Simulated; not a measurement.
# C: the γ surface of a lattice plane

A grid of calculations on C (Fmmm, No. 69; 8 atoms in the cell), to see where the energy is lowest and how it rises around there.

Method: DFT LDA, scalar-relativistic, plane waves, PAW.

3 further runs of the same task are left out: 3 set aside as unsound or not needed.

**1. The structure to begin with**

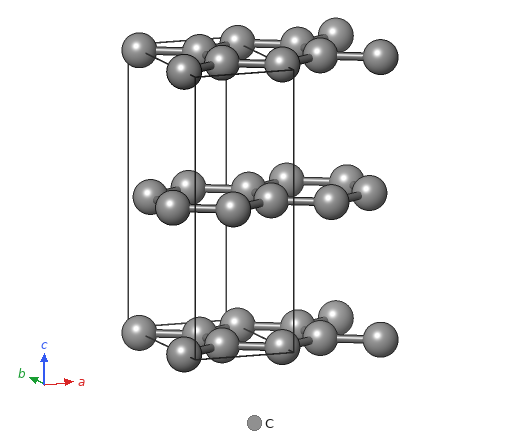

Start, viewed slightly off an axis; carbon grey. 2×1×1 cells are drawn. The cell drawn here is the conventional one.

As a file:

```cif
data_structure
_symmetry_space_group_name_H-M 'Fmmm'
_symmetry_Int_Tables_number 69
_cell_length_a 2.4560
_cell_length_b 4.2540
_cell_length_c 6.6960
_cell_angle_alpha 90.000
_cell_angle_beta 90.000
_cell_angle_gamma 90.000
_cell_volume 69.96
loop_
_atom_site_label
_atom_site_type_symbol
_atom_site_symmetry_multiplicity
_atom_site_Wyckoff_symbol
_atom_site_fract_x
_atom_site_fract_y
_atom_site_fract_z
_atom_site_occupancy
C1 C 8 h 0.50000 0.66667 0.00000 1
```

Source of the structure: the Crystallography Open Database.

**2. Probe: one point at the start**

File input.yaml:

```yaml
crystal:
  lattice:
    - [0.0, 2.127, 3.348]
    - [1.228, 0.0, 3.348]
    - [1.228, 2.127, 0.0]
  atoms:
    - { symbol: C, position: [0.16667, 0.83333, 0.16667] }
    - { symbol: C, position: [0.83333, 0.16667, 0.83333] }
basis:
  ecutwfc: 520.0
kpoints:
  mp_grid: { grid: [8, 8, 8] }
hamiltonian:
  xc: lda
  pseudopotentials: { kind: paw, paw: { folder: soft_1 } }
scf:
  occupations: { method: gaussian, width: 0.1 }
output:
  forces: true
  stress: true
  eigenvalues: true
```

Command:

```console
> dft run input.yaml --threads 4 --pin off --max-ram 8192MiB --backend cpu --events-out ev --progress --plain --runs-dir out
```

Standard output:

```text
Warning: <dir> the record states the generating functional pbe (its physics header spells it `PBE`), which answers neither for hamiltonian.xc's functional nor for the lda family's — results may be inconsistent (PPs are generated against a specific XC)
Warning: RAYON_NUM_THREADS=4 ignored (pool sized by the plan → 4); use --threads N
Engine: dft, aarch64-unknown-linux-gnu
Pseudopotentials: kind: paw
Pseudopotential: C, paw, valence charge 4, recommended cutoff 420 eV (normal), <dir>
Functional definition: SPW92
  exchange = slater_x
  correlation = pw_c
Crystal: 2 atoms, lattice volume = 17.490 Å³
Basis set: ecut = 520 eV, 499 PW (Γ)
Bands: 8, of which v1, the nominal top of the filled ones, is band 4 counted from 1 (3 counted from 0)
Symmetry: 8 space group operations
Space group: Fmmm (ITA 69), of the structure as read, at distance tolerance 2.6e-5 Å
k-points: 95 of 512
Non-local potential: C, projectors of the file, l = 0: 2, l = 1: 2, l = 2: 1
PAW form: soft (Blöchl's): semilocal exchange-correlation on the pseudo side does not see the compensation charge
PAW frozen core: C, regenerated for the run's functional, and the local potential with it (the file was generated under x = pbe(κ = 0.804, μ = 0.2195149727645171), c = pbe(β = 0.06672455060314922))
PAW one-centre angular grid: C, 110 points (default); XC on 64 Gauss nodes
Initial density: superposition of atomic densities (chi_scale 0.1, normalization cell)
Initial wavefunctions: pseudopotential atomic-orbital guess
Functional: x = slater, c = lda
SCF iter   1: F=—  HF=-487.183637 eV  |F-HF|=—  |Δ(HF+E_count)|=         —  Δρ=1.32e-1  dr2=2.62e0  ethr=3.10e-3  ⟨swp⟩=4.1  Hψ=4992  notcnv=0
preconditioner: auto → none  [insulator: Δε(μ)=1.265 eV  Ē_g=19.188 eV  σ=0.100 eV  W_gap=1.00  n_scr=2 (ndim 8)  ℏωp=25.1 eV  f_vac=0.000  D(μ)=0.00/eV (n_scr^D=0)  ε∞_Penn≈2.7]
SCF iter   2: F=—  HF=-486.148836 eV  |F-HF|=—  |Δ(HF+E_count)|=    1.03e0  Δρ=5.38e-2  dr2=4.08e-1  ethr=3.10e-3  ⟨swp⟩=2.3  Hψ=2240  notcnv=0
SCF iter   3: F=—  HF=-485.973514 eV  |F-HF|=—  |Δ(HF+E_count)|=   1.75e-1  Δρ=4.23e-3  dr2=1.09e-3  ethr=3.10e-3  ⟨swp⟩=2.6  Hψ=1818  notcnv=0
SCF iter   4: F=—  HF=-485.973676 eV  |F-HF|=—  |Δ(HF+E_count)|=   1.63e-4  Δρ=3.40e-4  dr2=3.02e-5  ethr=1.36e-5  ⟨swp⟩=2.5  Hψ=1501  notcnv=0
SCF iter   5: F=—  HF=-485.973665 eV  |F-HF|=—  |Δ(HF+E_count)|=   1.10e-5  Δρ=4.86e-5  dr2=2.48e-7  ethr=3.78e-7  ⟨swp⟩=2.7  Hψ=1139  notcnv=0
SCF iter   6: F=-485.973665 eV  HF=-485.973665 eV  |F-HF|=2.91e-10  |Δ(HF+E_count)|=   2.46e-8  Δρ=1.77e-6  dr2=5.73e-10  ethr=1.25e-9  ⟨swp⟩=5.6  Hψ=3933  notcnv=0
SCF 1 converged in 6 iterations: F = -485.973665 eV  dr2 = 5.73e-10
SCF converged after 6 iterations
Free energy (F): -485.973665 eV
Harris-Foulkes:  -485.973665 eV  (|F-HF|=2.91e-10)
Internal energy: -485.973665 eV  (E = F + TS)
E sigma→0 (E₀):  -485.973665 eV
Fermi energy:    7.058188 eV
--- Per-component energies (eV) ---
  E_band       = -18.076788
  E_kinetic    = 177.329873
  E_local      = -294.950801  (includes V_loc(G=0)·N_el)
  E_nonlocal   = 49.115007
  E_hartree    = 91.467455
  E_xc         = -93.043139
  E_vxc        = -115.058745  (∫ρ·V_xc dr)
  E_paw        = -185.341109  (= ΣΔE_a)
  E_vpaw       = -17.446660  (= ΣTr[D̂ρ^β])
  E_aug_tail   = -0.000002  (compensation charges beyond the density's cutoff)
  E_ewald      = -230.676614
  E_core_change = 0.125665  (= ΣΔE_core)
  E_smearing   = -0.000000  (= −TS)
  E_closure    = 0.000000  (closes the sum)
  Σ components = -485.973665   (vs F -485.973665, Δ=0.00e0)
--- Forces (eV/Å), atoms counted from 1 ---
  atom   1  C      0.00000000     0.05024162     0.00000000
  atom   2  C      0.00000000    -0.05024162     0.00000000
  max |Σ_I F_I| component: 6.94e-18 eV/Å
--- Stress (GPa, compression-positive) ---
       -6.055955       0.000000       0.000000
        0.000000      -5.819647       0.000000
        0.000000       0.000000       0.128817
  P = ⅓ Tr σ = -3.9156 GPa (-39.156 kbar)
--- Band table (eV; the first three rows and the last of 95) ---
  k-point 0: bands = ["-12.7080", "0.2192", "3.8280", "3.8553", "10.6979", "15.1994", "15.2725", "18.2166"]
  k-point 1: bands = ["-12.3241", "0.5492", "2.5016", "3.1228", "11.3436", "15.3441", "16.7190", "16.9265"]
  k-point 2: bands = ["-11.1860", "-0.4640", "1.5490", "1.7979", "13.1465", "13.9122", "15.0834", "20.3010"]
  k-point 94: bands = ["-12.3830", "-1.8521", "3.8181", "3.8404", "15.1645", "15.2354", "16.9590", "18.3600"]
```

Run time: 1 s. Hardware: 4 threads of Arm Neoverse N1, shared host; peak memory 0.26 GiB.

Read-out: pressure -3.9 GPa, largest force 0.05 eV/Å, gap on this mesh 1.00 eV. The gap decides the next run's mesh: 14×14×14 points and a smearing of 0.02 eV.

**3. Relaxing cell and atoms**

input.yaml: that of step 2 with these lines changed.

```diff
@@ -11,3 +11,3 @@
 kpoints:
-  mp_grid: { grid: [8, 8, 8] }
+  mp_grid: { grid: [14, 14, 14] }
 hamiltonian:
@@ -16,3 +16,3 @@
 scf:
-  occupations: { method: gaussian, width: 0.1 }
+  occupations: { method: gaussian, width: 0.02 }
 output:
@@ -21 +21,10 @@
   eigenvalues: true
+  write_density: true
+  write_potential: true
+  elf: true
+  volumetric_format: npy
+relax:
+  adjacent_minimum: "off"
+  f_tol: 0.005
+  max_steps: 80
+  cell: { stress_tol: 0.05 }
```

Command:

```console
> dft run input.yaml --threads 4 --pin off --max-ram 8192MiB --backend cpu --events-out ev --progress --plain --runs-dir out
```

Standard output:

```text
Warning: <dir> the record states the generating functional pbe (its physics header spells it `PBE`), which answers neither for hamiltonian.xc's functional nor for the lda family's — results may be inconsistent (PPs are generated against a specific XC)
Warning: RAYON_NUM_THREADS=4 ignored (pool sized by the plan → 4); use --threads N
Engine: dft, aarch64-unknown-linux-gnu
Pseudopotentials: kind: paw
Pseudopotential: C, paw, valence charge 4, recommended cutoff 420 eV (normal), <dir>
Functional definition: SPW92
  exchange = slater_x
  correlation = pw_c
Crystal: 2 atoms, lattice volume = 17.490 Å³
Basis set: ecut = 520 eV, 499 PW (Γ)
Bands: 8, of which v1, the nominal top of the filled ones, is band 4 counted from 1 (3 counted from 0)
Symmetry: 8 space group operations
Space group: Fmmm (ITA 69), of the structure as read, at distance tolerance 2.6e-5 Å
k-points: 428 of 2744
Non-local potential: C, projectors of the file, l = 0: 2, l = 1: 2, l = 2: 1
PAW form: soft (Blöchl's): semilocal exchange-correlation on the pseudo side does not see the compensation charge
PAW frozen core: C, regenerated for the run's functional, and the local potential with it (the file was generated under x = pbe(κ = 0.804, μ = 0.2195149727645171), c = pbe(β = 0.06672455060314922))
PAW one-centre angular grid: C, 110 points (default); XC on 64 Gauss nodes
Initial density: superposition of atomic densities (chi_scale 0.1, normalization cell)
Initial wavefunctions: pseudopotential atomic-orbital guess
Functional: x = slater, c = lda
SCF iter   1: F=—  HF=-487.183521 eV  |F-HF|=—  |Δ(HF+E_count)|=         —  Δρ=1.32e-1  dr2=2.62e0  ethr=3.10e-3  ⟨swp⟩=4.8  Hψ=23243  notcnv=0
preconditioner: auto → none  [insulator: Δε(μ)=0.495 eV  Ē_g=19.185 eV  σ=0.020 eV  W_gap=1.00  n_scr=2 (ndim 8)  ℏωp=25.1 eV  f_vac=0.000  D(μ)=0.00/eV (n_scr^D=0)  ε∞_Penn≈2.7]
SCF iter   2: F=—  HF=-486.148940 eV  |F-HF|=—  |Δ(HF+E_count)|=    1.03e0  Δρ=5.38e-2  dr2=4.08e-1  ethr=3.10e-3  ⟨swp⟩=2.3  Hψ=10089  notcnv=0
SCF iter   3: F=—  HF=-485.973328 eV  |F-HF|=—  |Δ(HF+E_count)|=   1.76e-1  Δρ=4.22e-3  dr2=1.08e-3  ethr=3.10e-3  ⟨swp⟩=2.6  Hψ=8296  notcnv=0
SCF iter   4: F=—  HF=-485.973508 eV  |F-HF|=—  |Δ(HF+E_count)|=   1.80e-4  Δρ=3.30e-4  dr2=2.86e-5  ethr=1.35e-5  ⟨swp⟩=2.5  Hψ=8376  notcnv=0
SCF iter   5: F=—  HF=-485.973498 eV  |F-HF|=—  |Δ(HF+E_count)|=   9.38e-6  Δρ=5.01e-5  dr2=2.69e-7  ethr=3.58e-7  ⟨swp⟩=2.6  Hψ=5128  notcnv=0
SCF iter   6: F=-485.973498 eV  HF=-485.973498 eV  |F-HF|=5.83e-11  |Δ(HF+E_count)|=   1.47e-8  Δρ=1.19e-6  dr2=2.55e-10  ethr=1.25e-9  ⟨swp⟩=9.3  Hψ=23303  notcnv=0
SCF 1 converged in 6 iterations: F = -485.973498 eV  dr2 = 2.55e-10
relax step   1: F+E_penalty+E_count = -485.97349844 eV  Δ(F+E_penalty+E_count) = +0.000e0 eV  max|allowed force component| = 3.477e-2 eV/Å  Δτ_max = 0.0000 Å  P = -3.911 GPa  Ω = 17.490 Å³  (6 SCF iters, dr2 threshold 1.00e-7 eV, accepted)
Crystal: 2 atoms, lattice volume = 17.447 Å³
Basis set: ecut = 520 eV, 487 PW (Γ)
Initial density: handed on by an earlier stage of this run
Initial wavefunctions: those handed on with the density
iter 1 solved again at ethr=5.15e-6 eV; its pass at ethr=3.10e-3 eV (dr2=4.12e-4 eV) is discarded
SCF iter   1: F=—  HF=-485.976567 eV  |F-HF|=—  |Δ(HF+E_count)|=         —  Δρ=1.84e-3  dr2=4.94e-4  ethr=5.15e-6  ⟨swp⟩=2.0  Hψ=31982  notcnv=0
preconditioner: auto → none  [insulator: Δε(μ)=0.361 eV  Ē_g=18.369 eV  σ=0.020 eV  W_gap=1.00  n_scr=2 (ndim 8)  ℏωp=25.1 eV  f_vac=0.000  D(μ)=0.00/eV (n_scr^D=0)  ε∞_Penn≈2.9]
SCF iter   2: F=—  HF=-485.976376 eV  |F-HF|=—  |Δ(HF+E_count)|=   1.92e-4  Δρ=7.26e-4  dr2=7.05e-5  ethr=5.15e-6  ⟨swp⟩=2.0  Hψ=4967  notcnv=0
SCF iter   3: F=—  HF=-485.976347 eV  |F-HF|=—  |Δ(HF+E_count)|=   2.90e-5  Δρ=5.64e-5  dr2=1.37e-7  ethr=8.82e-7  ⟨swp⟩=2.7  Hψ=5142  notcnv=0
iter 4 did not close the SCF: its close was put off for the readings that it lacked (scf_convergence_deferred on its scf_iter line)
SCF iter   4: F=-485.976347 eV  HF=-485.976347 eV  |F-HF|=8.78e-11  |Δ(HF+E_count)|=   5.16e-8  Δρ=2.34e-6  dr2=3.33e-10  ethr=1.71e-9  ⟨swp⟩=2.5  Hψ=5050  notcnv=0
iter 5 did not close the SCF: its close was put off for the readings that it lacked (scf_convergence_deferred on its scf_iter line)
SCF iter   5: F=-485.976347 eV  HF=-485.976347 eV  |F-HF|=5.68e-14  |Δ(HF+E_count)|=  3.35e-10  Δρ=3.54e-7  dr2=6.16e-12  ethr=4.16e-12  ⟨swp⟩=2.6  Hψ=5205  notcnv=0
SCF iter   6: F=-485.976347 eV  HF=-485.976347 eV  |F-HF|=3.41e-13  |Δ(HF+E_count)|=  3.41e-13  Δρ=2.29e-8  dr2=3.45e-14  ethr=1.00e-12  ⟨swp⟩=4.2  Hψ=13289  notcnv=0
SCF 2 converged in 6 iterations: F = -485.976347 eV  dr2 = 3.45e-14
relax step   2: F+E_penalty+E_count = -485.97634658 eV  Δ(F+E_penalty+E_count) = -2.848e-3 eV  max|allowed force component| = 1.676e-2 eV/Å  Δτ_max = 0.0002 Å  P = -1.241 GPa  Ω = 17.447 Å³  energy of the carried Pulay correction = +1.498e-6 eV  (6 SCF iters, dr2 threshold 2.00e-7 eV, accepted)
Crystal: 2 atoms, lattice volume = 17.437 Å³
iter 1 solved again at ethr=9.33e-7 eV; its pass at ethr=3.10e-3 eV (dr2=7.47e-5 eV) is discarded
SCF iter   1: F=—  HF=-485.976714 eV  |F-HF|=—  |Δ(HF+E_count)|=         —  Δρ=8.44e-4  dr2=9.29e-5  ethr=9.33e-7  ⟨swp⟩=2.0  Hψ=32089  notcnv=0
preconditioner: auto → none  [insulator: Δε(μ)=0.378 eV  Ē_g=18.396 eV  σ=0.020 eV  W_gap=1.00  n_scr=2 (ndim 8)  ℏωp=25.2 eV  f_vac=0.000  D(μ)=0.00/eV (n_scr^D=0)  ε∞_Penn≈2.9]
SCF iter   2: F=—  HF=-485.976679 eV  |F-HF|=—  |Δ(HF+E_count)|=   3.49e-5  Δρ=3.38e-4  dr2=1.32e-5  ethr=9.33e-7  ⟨swp⟩=2.1  Hψ=5019  notcnv=0
iter 3 did not close the SCF: its close was put off for the readings that it lacked (scf_convergence_deferred on its scf_iter line)
SCF iter   3: F=-485.976673 eV  HF=-485.976673 eV  |F-HF|=1.23e-8  |Δ(HF+E_count)|=   5.23e-6  Δρ=2.73e-5  dr2=3.03e-8  ethr=1.65e-7  ⟨swp⟩=2.7  Hψ=5155  notcnv=0
iter 4 did not close the SCF: its close was put off for the readings that it lacked (scf_convergence_deferred on its scf_iter line)
SCF iter   4: F=-485.976673 eV  HF=-485.976673 eV  |F-HF|=1.63e-11  |Δ(HF+E_count)|=   1.09e-8  Δρ=1.02e-6  dr2=5.22e-11  ethr=3.79e-10  ⟨swp⟩=2.4  Hψ=4821  notcnv=0
iter 5 did not close the SCF: its close was put off for the readings that it lacked (scf_convergence_deferred on its scf_iter line)
SCF iter   5: F=-485.976673 eV  HF=-485.976673 eV  |F-HF|=1.14e-13  |Δ(HF+E_count)|=  7.44e-11  Δρ=1.83e-7  dr2=1.63e-12  ethr=1.00e-12  ⟨swp⟩=2.2  Hψ=4752  notcnv=0
SCF iter   6: F=-485.976673 eV  HF=-485.976673 eV  |F-HF|=0.00e0  |Δ(HF+E_count)|=  1.71e-13  Δρ=2.14e-8  dr2=4.56e-14  ethr=1.00e-12  ⟨swp⟩=4.0  Hψ=13197  notcnv=0
the search or the solves at the SCF's close seem to have found levels that the self-consistency loop had missed (the run counts 1). By its estimate they hold under 1e-12 electrons; where the run keeps them, the occupations were computed again with them
SCF 3 converged in 6 iterations: F = -485.976673 eV  dr2 = 4.56e-14
relax step   3: F+E_penalty+E_count = -485.97667346 eV  Δ(F+E_penalty+E_count) = -3.269e-4 eV  max|allowed force component| = 2.428e-3 eV/Å  Δτ_max = 0.0001 Å  P = +0.036 GPa  Ω = 17.437 Å³  energy of the carried Pulay correction = +1.873e-6 eV  (6 SCF iters, dr2 threshold 2.00e-7 eV, accepted)
Initial wavefunctions: pseudopotential atomic-orbital guess (no wavefunctions were taken with the density)
iter 1 solved again at ethr=7.21e-8 eV; its pass at ethr=3.10e-3 eV (dr2=5.77e-6 eV) is discarded
SCF iter   1: F=—  HF=-485.976671 eV  |F-HF|=—  |Δ(HF+E_count)|=         —  Δρ=5.57e-6  dr2=4.52e-10  ethr=7.21e-8  ⟨swp⟩=3.3  Hψ=33039  notcnv=0
eigensolver tolerance schedule: the retry pair's looser diagonalisation over-reported the residual by 12753.48 of it (diagonalisation noise at 0.42 of the residual, at the tolerance the schedule requests for it); recorded, not acted on — ethr = c·dr2/N_el stays at c = 1.0e-1
preconditioner: auto → none  [insulator: Δε(μ)=0.377 eV  Ē_g=18.391 eV  σ=0.020 eV  W_gap=1.00  n_scr=2 (ndim 8)  ℏωp=25.2 eV  f_vac=0.000  D(μ)=0.00/eV (n_scr^D=0)  ε∞_Penn≈2.9]
SCF iter   2: F=—  HF=-485.976671 eV  |F-HF|=—  |Δ(HF+E_count)|=   3.71e-8  Δρ=2.79e-6  dr2=1.16e-10  ethr=5.65e-12  ⟨swp⟩=2.9  Hψ=5844  notcnv=0
iter 3 did not close the SCF: its close was put off for the readings that it lacked (scf_convergence_deferred on its scf_iter line)
SCF iter   3: F=-485.976671 eV  HF=-485.976671 eV  |F-HF|=6.82e-13  |Δ(HF+E_count)|=  1.78e-10  Δρ=3.29e-7  dr2=4.85e-12  ethr=1.44e-12  ⟨swp⟩=1.5  Hψ=4007  notcnv=0
iter 4 did not close the SCF: its close was put off for the readings that it lacked (scf_convergence_deferred on its scf_iter line)
SCF iter   4: F=-485.976671 eV  HF=-485.976671 eV  |F-HF|=2.84e-13  |Δ(HF+E_count)|=  7.96e-13  Δρ=6.69e-8  dr2=8.25e-13  ethr=1.00e-12  ⟨swp⟩=1.0  Hψ=3424  notcnv=0
iter 5 did not close the SCF: its close was put off for the readings that it lacked (scf_convergence_deferred on its scf_iter line)
SCF iter   5: F=-485.976671 eV  HF=-485.976671 eV  |F-HF|=5.68e-14  |Δ(HF+E_count)|=  1.71e-13  Δρ=1.14e-8  dr2=2.42e-14  ethr=1.00e-12  ⟨swp⟩=1.0  Hψ=3424  notcnv=0
iter 6 did not close the SCF: its close was put off for the readings that it lacked (scf_convergence_deferred on its scf_iter line)
SCF iter   6: F=-485.976671 eV  HF=-485.976671 eV  |F-HF|=1.14e-13  |Δ(HF+E_count)|=  5.68e-14  Δρ=2.44e-9  dr2=1.09e-15  ethr=1.00e-12  ⟨swp⟩=1.0  Hψ=3424  notcnv=0
SCF iter   7: F=-485.976671 eV  HF=-485.976671 eV  |F-HF|=1.71e-13  |Δ(HF+E_count)|=  1.71e-13  Δρ=2.24e-10  dr2=5.37e-18  ethr=1.00e-12  ⟨swp⟩=2.9  Hψ=10953  notcnv=0
SCF 4 converged in 7 iterations: F = -485.976671 eV  dr2 = 5.37e-18
relax step   4: F+E_penalty+E_count = -485.97667094 eV  Δ(F+E_penalty+E_count) = +2.519e-6 eV  max|allowed force component| = 2.429e-3 eV/Å  Δτ_max = 0.0000 Å  P = +0.037 GPa  Ω = 17.437 Å³  stress off target by 4.93e-2 GPa  SCF on the basis re-selected at this cell (its energy is not comparable with the rows above)  (7 SCF iters)
basis re-selected at this cell: Δ(F+E_penalty+E_count) = +2.519e-6 eV, ΔP = +0.000 GPa vs the last step (what re-selecting the basis moved, of the pressure what is left beyond the Pulay correction that the steps carried, after the strain that the cell walked since its last selection, with what the two solves' SCF thresholds leave and, on support functions, any second-order correction that the steps lacked; it is no measure of the basis error at this ecutwfc). This SCF's stress stands 4.93e-2 GPa from its target on what of the cell is left free (relax.cell.stress_tol is 5.00e-2 GPa) and its largest allowed force component is 2.43e-3 eV/Å (relax.f_tol is 5.00e-3 eV/Å): within both
SCF converged after 7 iterations
Free energy (F): -485.976671 eV
Harris-Foulkes:  -485.976671 eV  (|F-HF|=1.71e-13)
Internal energy: -485.976671 eV  (E = F + TS)
E sigma→0 (E₀):  -485.976671 eV
Fermi energy:    7.135544 eV
--- Per-component energies (eV) ---
  E_band       = -18.231701
  E_kinetic    = 178.153002
  E_local      = -300.319440  (includes V_loc(G=0)·N_el)
  E_nonlocal   = 49.280167
  E_hartree    = 93.766199
  E_xc         = -93.249394
  E_vxc        = -115.324661  (∫ρ·V_xc dr)
  E_paw        = -185.437658  (= ΣΔE_a)
  E_vpaw       = -17.553165  (= ΣTr[D̂ρ^β])
  E_aug_tail   = -0.000002  (compensation charges beyond the density's cutoff)
  E_ewald      = -228.295210
  E_core_change = 0.125665  (= ΣΔE_core)
  E_smearing   = -0.000000  (= −TS)
  E_closure    = 0.000000  (closes the sum)
  Σ components = -485.976671   (vs F -485.976671, Δ=0.00e0)
--- Forces (eV/Å), atoms counted from 1 ---
  atom   1  C      0.00000000     0.00242865     0.00000000
  atom   2  C      0.00000000    -0.00242865     0.00000000
  max |Σ_I F_I| component: 0.00e0 eV/Å
--- Stress (GPa, compression-positive) ---
        0.042159       0.000000       0.000000
        0.000000       0.049340       0.000000
        0.000000       0.000000       0.019241
  P = ⅓ Tr σ = 0.0369 GPa (0.369 kbar)
--- Band table (eV; the first three rows and the last of 428) ---
  k-point 0: bands = ["-12.7778", "0.1148", "3.8775", "3.8841", "10.6196", "15.3199", "15.4079", "18.4272"]
  k-point 1: bands = ["-12.6515", "0.2255", "3.4091", "3.6185", "10.8318", "15.4424", "15.8703", "17.9773"]
  k-point 2: bands = ["-12.2739", "0.5593", "2.1614", "2.9724", "11.4624", "15.4798", "16.7417", "17.2951"]
  k-point 427: bands = ["-12.4704", "-1.8817", "3.8502", "3.8888", "15.3073", "15.3535", "16.7876", "18.5623"]
--- Relaxed structure (3 steps of the walk, 3 accepted, 1 SCFs on fresh bases) ---
  F+E_penalty+E_count = -485.97667094 eV   max|allowed force component| = 2.429e-3 eV/Å   (the final SCF, on the basis selected at the relaxed cell)
  cell:  # Å, volume = 17.4366 Å³
    - [0.0, 2.1168658649755745, 3.3694696155700004]
    - [1.2222951395411803, 0.0, 3.3694696155700004]
    - [1.2222951395411803, 2.1168658649755745, 0.0]
  atoms:
    - { symbol: C, position: [0.1667355052638318, 0.833264494736168, 0.1667355052638319] }
    - { symbol: C, position: [0.8332644947361678, 0.16673550526383202, 0.8332644947361678] }
```

Wall time 14 s (4 threads of Arm Neoverse N1, shared host); peak memory 0.39 GiB.

Relaxation path:

| step | E - E(step 1) (eV/cell) | largest force component (eV/Å) | pressure (GPa) | volume (Å³) |
| --- | --- | --- | --- | --- |
| 1 | 0.0000 | 0.0348 | -3.91 | 17.49 |
| 2 | -0.0028 | 0.0168 | -1.24 | 17.45 |
| 3 | -0.0032 | 0.0024 | 0.04 | 17.44 |
| 4 | -0.0032 | 0.0024 | 0.04 | 17.44 |

Step 1 is the start. Step 4 repeats the geometry before it on a plane-wave basis chosen anew for that cell, so its energy need not be comparable with the rows above.

Lengths and angles in the start's conventional setting:

|  | before | after | change |
| --- | --- | --- | --- |
| a (Å) | 2.456 | 2.445 | -0.5 % |
| b (Å) | 4.254 | 4.234 | -0.5 % |
| c (Å) | 6.696 | 6.739 | +0.6 % |
| volume (Å³/atom) | 8.74 | 8.72 | -0.3 % |
| shortest distance (Å) | 1.418 | 1.411 | -0.5 % |
| space group (0.01 Å) | Fmmm | Fmmm | same |

Forces and stress were held to the start's 8 operations: a distortion of lower symmetry was not tested.

Axes a, b and c in the maps are those of this run's conventional cell (a, b, c = 2.445, 4.234, 6.739 Å).

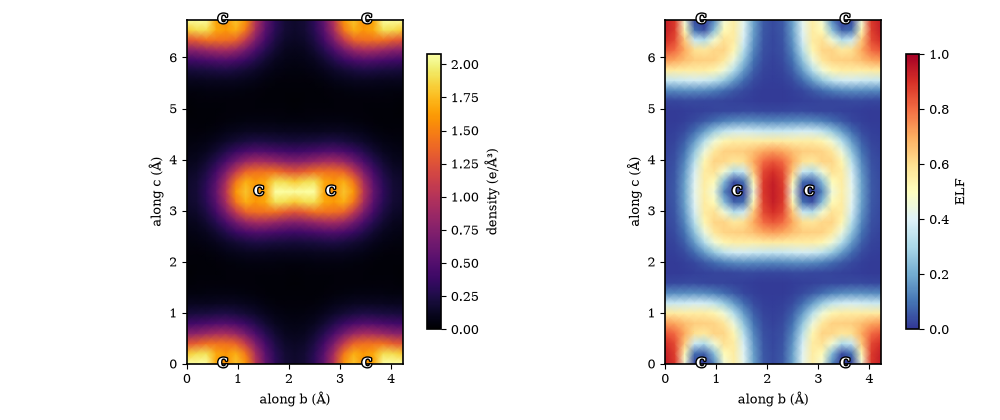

Density (left) and ELF (right) in a lattice plane of the grid's cell (edges 4.23 and 6.74 Å, at 0.000 of the third edge), which holds C. Only atoms in the plane are labelled. Both are smooth fields of the valence electrons: close to the nuclei they are not physical.

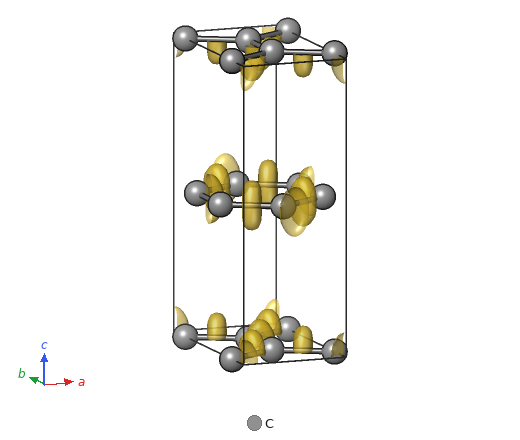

Surface of ELF = 0.85, drawn in one cell.

Maxima of ELF outside the ion cores: 0.94 on the C–C line, 0.7 Å from C.

(Part 1 of 4 ends here.)
